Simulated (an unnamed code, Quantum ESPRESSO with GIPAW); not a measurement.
**CsCdCl3: relaxing the structure ahead of an NMR calculation**

Aim: relax the atoms and cell of CsCdCl3 and see how far that moves its NMR shieldings.

The geometry is computed with the unnamed code; DFT, LDA, plane-wave PAW, default files, scalar-relativistic, relaxation.

The database entry behind the starting cell is an old determination (1928), so it need not match the best structure at ambient conditions.

**1. Set-up**

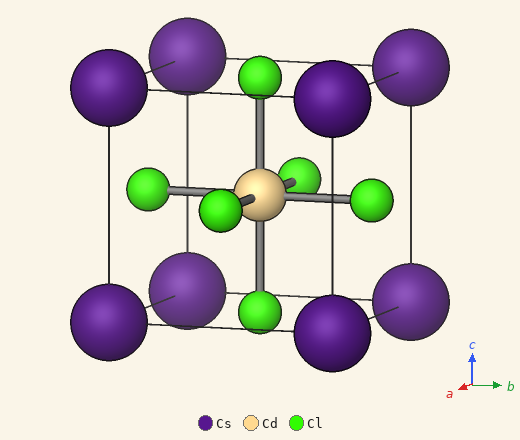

The starting structure, seen slightly off an axis (caesium purple, cadmium orange, chlorine green). Some periodic images of atoms are drawn too.

The unnamed code does the relaxation; the shieldings come from Quantum ESPRESSO with GIPAW.

**2. A first single point**

This run solves the electrons self-consistently at fixed geometry.

The input, input.yaml:

```yaml
crystal:
  lattice:
    - [5.2, 0.0, 0.0]
    - [0.0, 5.2, 0.0]
    - [0.0, 0.0, 5.2]
  atoms:
    - { symbol: Cs, position: [0.0, 0.0, 0.0] }
    - { symbol: Cd, position: [0.5, 0.5, 0.5] }
    - { symbol: Cl, position: [0.5, 0.5, 0.0] }
    - { symbol: Cl, position: [0.5, 0.0, 0.5] }
    - { symbol: Cl, position: [0.0, 0.5, 0.5] }
kpoints:
  mp_grid: { grid: [4, 4, 4] }
scf:
  occupations: { method: fermi_dirac, width: 0.02 }
hamiltonian:
  xc: lda
output:
  forces: true
  stress: true
  efg: { quadrupole_moments_barn: { Cs: -0.00343, Cl: -0.08112 } }
```

On the command line:

```
dft run input.yaml --threads 2 --pin off --max-ram 4096MiB --backend cpu --events-out ev --progress --plain --runs-dir out
```

Numbers of over 12 decimals in the logs are rounded to 6 here.

The log of the run:

```text
Cd, Cs: output.efg is read without spin–orbit coupling, which moves field gradients at and beside such atoms by some per cent and up to a factor of two; PAW files take it under magnetization.noncollinear and magnetization.spin_orbit
Engine: dft, aarch64-unknown-linux-gnu
Pseudopotentials: kind: paw
Pseudopotential: Cs, paw, valence charge 9, recommended cutoff 420 eV (normal), Cs.paw
Pseudopotential: Cd, paw, valence charge 20, recommended cutoff 420 eV (normal), Cd.paw
Pseudopotential: Cl, paw, valence charge 7, recommended cutoff 420 eV (normal), Cl.paw
Functional definition: SPW92
  exchange = slater_x
  correlation = pw_c
Crystal: 5 atoms, lattice volume = 140.608 Å³
Basis set: ecut = 420 eV, 2777 PW (Γ)
Bands: 30, of which v1, the nominal top of the filled ones, is band 25 counted from 1 (24 counted from 0)
Symmetry: 48 space group operations
Space group: Pm-3m (ITA 221), of the structure as read, at distance tolerance 5.2e-5 Å
k-points: 10 of 64
Non-local potential: Cs, projectors of the file, l = 0: 3, l = 1: 2, l = 2: 2, l = 3: 2
Non-local potential: Cd, projectors of the file, l = 0: 3, l = 1: 2, l = 2: 2, l = 3: 1
Non-local potential: Cl, projectors of the file, l = 0: 2, l = 1: 2, l = 2: 2
PAW form: soft (Blöchl's): semilocal exchange-correlation on the pseudo side does not see the compensation charge
PAW frozen core: Cs, regenerated for the run's functional, and the local potential with it (the file was generated under x = pbe(κ = 0.804, μ = 0.219515), c = pbe(β = 0.066725))
PAW frozen core: Cd, regenerated for the run's functional, and the local potential with it (the file was generated under x = pbe(κ = 0.804, μ = 0.219515), c = pbe(β = 0.066725))
PAW frozen core: Cl, regenerated for the run's functional, and the local potential with it (the file was generated under x = pbe(κ = 0.804, μ = 0.219515), c = pbe(β = 0.066725))
PAW one-centre angular grid: Cs, 194 points (default); XC on 64 Gauss nodes
PAW one-centre angular grid: Cd, 590 points (default); XC on 64 Gauss nodes
PAW one-centre angular grid: Cl, 110 points (default); XC on 64 Gauss nodes
Initial density: superposition of atomic densities (neutral atoms: chi_scale 0, normalization atom), corrected by the library's trained network
Initial wavefunctions: pseudopotential atomic-orbital guess
Functional: x = slater, c = lda
SCF iter   1: F=—  HF=-16762.450556 eV  |F-HF|=—  |Δ(HF+E_count)|=         —  Δρ=7.35e-3  dr2=7.21e-2  ethr=1.77e-3  ⟨swp⟩=7.9  Hψ=1386  notcnv=0
preconditioner: auto → Resta (q_TF=auto, 2.296 Å⁻¹)  ε∞=3.7  [insulator: Δε(μ)=1.389 eV  Ē_g=12.417 eV  σ=0.020 eV  W_gap=1.00  n_scr=26 (ndim 8)  ℏωp=20.3 eV  f_vac=0.041  D(μ)=0.00/eV (n_scr^D=0)  ε∞_Penn≈3.7]
SCF iter   2: F=—  HF=-16762.430023 eV  |F-HF|=—  |Δ(HF+E_count)|=   2.05e-2  Δρ=3.32e-3  dr2=1.33e-2  ethr=1.44e-4  ⟨swp⟩=2.6  Hψ=622  notcnv=0  defer=10
SCF iter   3: F=—  HF=-16762.426261 eV  |F-HF|=—  |Δ(HF+E_count)|=   3.76e-3  Δρ=8.05e-4  dr2=6.33e-4  ethr=2.66e-5  ⟨swp⟩=2.0  Hψ=467  notcnv=0
automatic band count: iteration 3 solves 29 bands in place of 30: the levels show a gap, and the empty bands left out lie too high to hold charge; the band table lists the bands solved (type scf.n_extra_bands for more)
SCF iter   4: F=—  HF=-16762.426199 eV  |F-HF|=—  |Δ(HF+E_count)|=   6.14e-5  Δρ=1.97e-4  dr2=5.67e-5  ethr=1.27e-6  ⟨swp⟩=2.7  Hψ=518  notcnv=0
SCF iter   5: F=—  HF=-16762.426180 eV  |F-HF|=—  |Δ(HF+E_count)|=   1.95e-5  Δρ=5.44e-5  dr2=4.61e-6  ethr=1.13e-7  ⟨swp⟩=2.1  Hψ=517  notcnv=0
SCF iter   6: F=—  HF=-16762.426182 eV  |F-HF|=—  |Δ(HF+E_count)|=   2.30e-6  Δρ=9.01e-6  dr2=2.39e-7  ethr=9.22e-9  ⟨swp⟩=2.6  Hψ=470  notcnv=0
SCF iter   7: F=-16762.426182 eV  HF=-16762.426182 eV  |F-HF|=1.68e-9  |Δ(HF+E_count)|=   1.96e-8  Δρ=1.94e-6  dr2=9.34e-9  ethr=2.00e-10  ⟨swp⟩=4.0  Hψ=1040  notcnv=0
SCF 1 converged in 7 iterations: F = -16762.426182 eV  dr2 = 9.34e-9
[...]
SCF converged after 7 iterations
Free energy (F): -16762.426182 eV
Harris-Foulkes:  -16762.426182 eV  (|F-HF|=1.68e-9)
Internal energy: -16762.426182 eV  (E = F + TS)
E sigma→0 (E₀):  -16762.426182 eV
Fermi energy:    4.473773 eV
--- Per-component energies (eV) ---
  E_band       = -629.883819
  E_kinetic    = 1130.389331
  E_local      = -5640.935693  (includes V_loc(G=0)·N_el)
  E_nonlocal   = 165.995637
  E_hartree    = 2493.986446
  E_xc         = -665.459510
  E_vxc        = -711.577484  (∫ρ·V_xc dr)
  E_paw        = -10727.633918  (= ΣΔE_a)
  E_vpaw       = -561.732414  (= ΣTr[D̂ρ^β])
  E_aug_tail   = 0.000305  (compensation charges beyond the density's cutoff)
  E_ewald      = -3520.377381
  E_core_change = 1.608600  (= ΣΔE_core)
  E_smearing   = -0.000000  (= −TS)
  E_closure    = 0.000000  (closes the sum)
  Σ components = -16762.426182   (vs F -16762.426182, Δ=0.00e0)
--- Forces (eV/Å), atoms counted from 1 ---
  atom   1  Cs    -0.00000000     0.00000000     0.00000000
  atom   2  Cd     0.00000000     0.00000000     0.00000000
  atom   3  Cl     0.00000000    -0.00000000     0.00000000
  atom   4  Cl    -0.00000000    -0.00000000     0.00000000
  atom   5  Cl     0.00000000     0.00000000    -0.00000000
  max |Σ_I F_I| component: 6.88e-29 eV/Å
--- Stress (GPa, compression-positive) ---
       -1.903414      -0.000000       0.000000
        0.000000      -1.903414       0.000000
        0.000000       0.000000      -1.903414
  P = ⅓ Tr σ = -1.9034 GPa (-19.034 kbar)
--- PAW observables at the nuclei: V_zz in 10²¹ V/m², potentials from the cell's mean, atoms counted from 1 ---
  atom   1  Cs V_zz =    -0.000000   η = 0.0000   by run symmetry: forbidden   C_q = +0.0000 MHz
            electrostatic potential = -9374.522317 V   contact ρ = none
  atom   2  Cd V_zz =    +0.000000   η = 0.0000   by run symmetry: forbidden
            electrostatic potential = -7702.167667 V   contact ρ = none
  atom   3  Cl V_zz =   +14.397154   η = 0.0000   by run symmetry: allowed   C_q = -28.2396 MHz
            electrostatic potential = -1775.838996 V   contact ρ = none
  atom   4  Cl V_zz =   +14.397154   η = 0.0000   by run symmetry: allowed   C_q = -28.2396 MHz
            electrostatic potential = -1775.838996 V   contact ρ = none
  atom   5  Cl V_zz =   +14.397154   η = 0.0000   by run symmetry: allowed   C_q = -28.2396 MHz
            electrostatic potential = -1775.838996 V   contact ρ = none
```

Run time: 7.9 s. Hardware: 2 threads of Arm Neoverse N1, shared host; peak memory 0.46 GiB; 8 s of CPU time.

The column dr2 measures how far the density is from self-consistency, as an energy; F and HF (Harris–Foulkes) agree once it is small.

| Property | Result |
| --- | --- |
| free energy | -16762.4262 eV |
| Fermi energy | 4.474 eV |
| gap by band count | 1.511 eV |
| electrons | 50 |
| symmetry operations | 48 |
| pressure | -1.903 GPa |

At -1.9 GPa the cell is away from the equilibrium volume of this level: left free, it would shrink.

**3. Relaxing the atoms**

Cell and atoms are relaxed together, until forces and stress fall under their thresholds.

input.yaml, the sections that differ from step 2:

```yaml
scf:
  occupations: { method: fixed }
relax:
  f_tol: 0.015
  max_steps: 80
  cell: {}
output:
  forces: true
  write_density: true
  write_potential: true
  elf: true
  volumetric_format: npy
# crystal, kpoints, hamiltonian: as in step 2
```

The log of the run:

```text
[...]
Crystal: 5 atoms, lattice volume = 140.608 Å³
Basis set: ecut = 420 eV, 2777 PW (Γ)
Bands: 30, of which v1, the nominal top of the filled ones, is band 25 counted from 1 (24 counted from 0)
Symmetry: 48 space group operations
[...]
k-points: 10 of 64
[...]
SCF iter   1: F=—  HF=-16762.450577 eV  |F-HF|=—  |Δ(HF+E_count)|=         —  Δρ=7.35e-3  dr2=7.21e-2  ethr=1.77e-3  ⟨swp⟩=5.0  Hψ=1098  notcnv=0  defer=19
[...]
SCF iter   7: F=-16762.426182 eV  HF=-16762.426182 eV  |F-HF|=1.62e-9  |Δ(HF+E_count)|=   2.05e-8  Δρ=1.92e-6  dr2=9.26e-9  ethr=2.00e-10  ⟨swp⟩=8.0  Hψ=1803  notcnv=0
SCF 1 converged in 7 iterations: F = -16762.426182 eV  dr2 = 9.26e-9
[...]
relax step   1: F+E_penalty+E_count = -16762.42618216 eV  Δ(F+E_penalty+E_count) = +0.000e0 eV  max|allowed force component| = 8.464e-29 eV/Å  Δτ_max = 0.0000 Å  P = -1.903 GPa  Ω = 140.608 Å³  (7 SCF iters, dr2 threshold 1.00e-7 eV, accepted)
[...]
relax step   2: F+E_penalty+E_count = -16762.46916798 eV  Δ(F+E_penalty+E_count) = -4.299e-2 eV  max|allowed force component| = 4.102e-29 eV/Å  Δτ_max = 0.0000 Å  P = -0.238 GPa  Ω = 134.438 Å³  energy of the carried Pulay correction = +2.730e-4 eV  (5 SCF iters, dr2 threshold 5.00e-7 eV, accepted)
[...]
relax step   3: F+E_penalty+E_count = -16762.46976648 eV  Δ(F+E_penalty+E_count) = -5.985e-4 eV  max|allowed force component| = 3.954e-29 eV/Å  Δτ_max = 0.0000 Å  P = +0.025 GPa  Ω = 133.601 Å³  energy of the carried Pulay correction = +3.110e-4 eV  (5 SCF iters, dr2 threshold 1.42e-7 eV, accepted)
[...]
relax step   4: F+E_penalty+E_count = -16762.46943568 eV  Δ(F+E_penalty+E_count) = +3.308e-4 eV  max|allowed force component| = 2.896e-29 eV/Å  Δτ_max = 0.0000 Å  P = +0.026 GPa  Ω = 133.601 Å³  stress off target by 2.64e-2 GPa  SCF on the basis re-selected at this cell (its energy is not comparable with the rows above)  (5 SCF iters)
basis re-selected at this cell: Δ(F+E_penalty+E_count) = +3.308e-4 eV, ΔP = +0.001 GPa vs the last step (what re-selecting the basis moved, of the pressure what is left beyond the Pulay correction that the steps carried, after the strain that the cell walked since its last selection, with what the two solves' SCF thresholds leave and, on support functions, any second-order correction that the steps lacked; it is no m [...]
SCF converged after 5 iterations
Free energy (F): -16762.469436 eV
[...]
Internal energy: -16762.469436 eV  (E = F + TS)
E sigma→0 (E₀):  -16762.469436 eV
Fermi energy:    4.387193 eV
[...]
--- Stress (GPa, compression-positive) ---
        0.026357      -0.000000       0.000000
       -0.000000       0.026357       0.000000
        0.000000       0.000000       0.026357
  P = ⅓ Tr σ = 0.0264 GPa (0.264 kbar)
--- Band table (eV; the first three rows and the last of 10) ---
  k-point 0: bands = [... 21 lower, 3.2653, 3.6572, 3.6572, 3.6572, 5.9774, 9.9348, 10.0876, 10.0876, ... 1 higher]
  k-point 1: bands = [... 21 lower, 3.2292, 3.2292, 3.5473, 3.5473, 7.2068, 10.5763, 10.7185, 10.8737, ... 1 higher]
  k-point 2: bands = [... 21 lower, 3.3066, 3.3066, 3.3389, 3.3389, 8.8570, 11.3144, 11.5330, 11.9958, ... 1 higher]
  k-point 9: bands = [... 21 lower, 3.9718, 3.9718, 4.3872, 4.3872, 9.9739, 9.9739, 9.9739, 11.5874, ... 1 higher]
--- Relaxed structure (3 steps of the walk, 3 accepted, 1 SCFs on fresh bases) ---
  F+E_penalty+E_count = -16762.46943568 eV   max|allowed force component| = 2.896e-29 eV/Å   (the final SCF, on the basis selected at the relaxed cell)
  cell:  # Å, volume = 133.6008 Å³
    - [5.112144, 0, 0]
    - [0, 5.112144, 0]
    - [0.0, 0, 5.112144]
  atoms:
    - { symbol: Cs, position: [0, 0, 0] }
    - { symbol: Cd, position: [0.5, 0.5, 0.5] }
    - { symbol: Cl, position: [0.5, 0.5, 0] }
    - { symbol: Cl, position: [0.5, 0, 0.5] }
    - { symbol: Cl, position: [0, 0.5, 0.5] }
```

The job ended after 15 s (2 threads; peak memory 0.4 GiB; 20 s of CPU time).

Relaxation path:

```tsv
step	energy less that of the first step (eV)	largest force component (eV/Å)	pressure (GPa)	volume (Å³)
1	0.0000	0.0000	-1.90	140.61
2	-0.0430	0.0000	-0.24	134.44
3	-0.0436	0.0000	0.03	133.60
4*	-0.0433	0.0000	0.03	133.60
```

Relaxation steps marked * repeat the geometry before them on a plane-wave basis chosen anew for their cell, so energy and pressure can jump there.

Forces are held to the 48 operations that the run works with; a distortion that breaks them can't arise in this run.

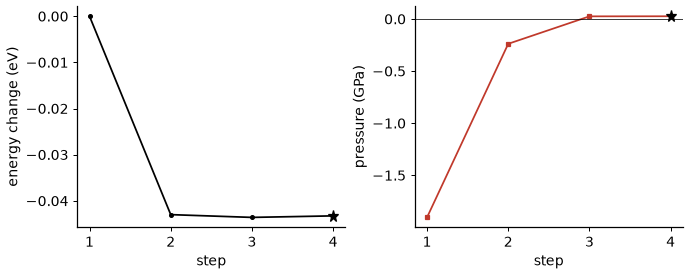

Energy and pressure along the relaxation. Stars mark steps on a basis chosen anew.

```tsv
conventional cell, symmetrised	before	after	change
a (Å)	5.200	5.112	-1.7 %
b (Å)	5.200	5.112	-1.7 %
c (Å)	5.200	5.112	-1.7 %
volume (Å³/atom)	28.12	26.72	-5.0 %
```

Final coordinates:

```xyz
5
Lattice="5.1121 0.0000 0.0000 0.0000 5.1121 0.0000 0.0000 0.0000 5.1121" Properties=species:S:1:pos:R:3 pbc="T T T"
Cs    0.0000    0.0000    0.0000
Cd    2.5561    2.5561    2.5561
Cl    2.5561    2.5561    0.0000
Cl    2.5561    0.0000    2.5561
Cl    0.0000    2.5561    2.5561
```

The relaxation ends with a pressure of 0.03 GPa.

**4. Shieldings on the relaxed structure**

The current that a uniform magnetic field induces gives the shielding at each nucleus.

pw.x and gipaw.x (a patched development version of Quantum ESPRESSO), LDA, 55 Ry, mesh 4×4×4.

The input, nmr.in:

```
&inputgipaw
  job = 'nmr'
  prefix = 'x'
  tmp_dir = './tmp/'
  restart_mode = 'from_scratch'
  verbosity = 'low'
  q_gipaw = 0.01
  spline_ps = .true.
  conv_threshold = 1.0d-14
  use_nmr_macroscopic_shape = .false.
  pawproj(1) = .true.
  pawproj(2) = .true.
  pawproj(3) = .true.
/
```

On the command line:

```
mpirun -np 2 gipaw.x -in nmr.in > nmr.out
```

The log of the run:

```text
[a note of our patched build left out]

     Parallelizing q-star over 1 images

     IMPORTANT: XC functional enforced from input :
     Exchange-correlation= PZ
                           (   1   1   0   0   0   0   0)
     Any further DFT definition will be discarded
     Please, verify this is what you really want

     In Cs.lda-spn-kjpaw_psl.1.0.0-gipaw.UPF the largest augmentation function (projectors 1 and 5, L = 1) is 16.7 times
     as large as its charge; the limit is 4.5
     Functions over the limit replaced by smooth ones with the moment of the charge, as in the saved run: 3

     In Cd.lda-n-kjpaw_psl.1.0.0-gipaw.UPF the largest augmentation function (projectors 1 and 4, L = 1) is 15.0 times
     as large as its charge; the limit is 4.5
     Functions over the limit replaced by smooth ones with the moment of the charge, as in the saved run: 1
[...]
projs nearly linearly dependent: l=0  n1,n2= 2, 3  s=  0.99605075
[...]
alpha_pv=     38.1758 eV

     spline_ps is .false., expect some extrapolation errors

[...]
Atom  3  Cl  pos: (  0.500000  0.500000  0.000000)  para_lq sigma:         166.12
[...]
Atom  4  Cl  pos: (  0.500000  0.000000  0.500000)  para_lq sigma:         166.12
[...]
Atom  5  Cl  pos: (  0.000000  0.500000  0.500000)  para_lq sigma:         166.12
[...]
Total NMR chemical shifts in ppm: ---------------------------------------
     (adopting the Simpson convention for anisotropy and asymmetry)-----------

     Atom  1  Cs  pos: (  0.000000  0.000000 -0.000000)  Total sigma:        5342.50
[...]
Cs      1    anisotropy:      0.00    eta:    0.0000
[...]
Atom  2  Cd  pos: (  0.500000  0.500000  0.500000)  Total sigma:        3365.98
[...]
Cd      2    anisotropy:     -0.00    eta:    0.0000
[...]
Atom  3  Cl  pos: (  0.500000  0.500000  0.000000)  Total sigma:         734.20
[...]
Cl      3    anisotropy:    134.88    eta:    0.0000
[...]
Atom  4  Cl  pos: (  0.500000  0.000000  0.500000)  Total sigma:         734.20
[...]
Atom  5  Cl  pos: (  0.000000  0.500000  0.500000)  Total sigma:         734.20
[...]
```

Before and after:

```tsv
site	atom no.	mean bond before (Å)	after (Å)	σ_iso before (ppm)	after (ppm)
Cs	1	3.677	3.615	5402.1	5342.5
Cd	2	2.600	2.556	3467.7	3366.0
Cl	3	3.318	3.262	729.1	734.2
```

**5. Results**

```yaml
sigma_iso_of_cs: 5342 ppm
sigma_iso_of_cd: 3366 ppm
sigma_iso_of_cl: 734.2 ppm
```

**Reading.** The largest change of shielding is -101.7 ppm, on Cd. The largest move of an atom is 0.000 Å in the cell's frame. Spin-orbit coupling is missing, which matters for Cs. The scalar-relativistic files are used with non-relativistic response operators, which weighs most on the heavy atoms' own shieldings. This build of gipaw.x prints that it is not audited and that its numbers are no references by themselves. The session's other runs are not shown; 2 of its 14 runs failed.

[Banner, clock, file and message-heading lines were taken out of the pw.x and gipaw.x logs.]

[Logs are printed without paths, hosts, clocks, repeated set-up lines and the standing remarks that a program may print on its own settings, such as how far it seeks lower states.]

[Hosts, paths, dates, database ids (printed as entryN), source tags and the programs' standing remarks are cut or masked in the printed files.]

[This study's Quantum ESPRESSO runs used a patched development version (8.0dev).]
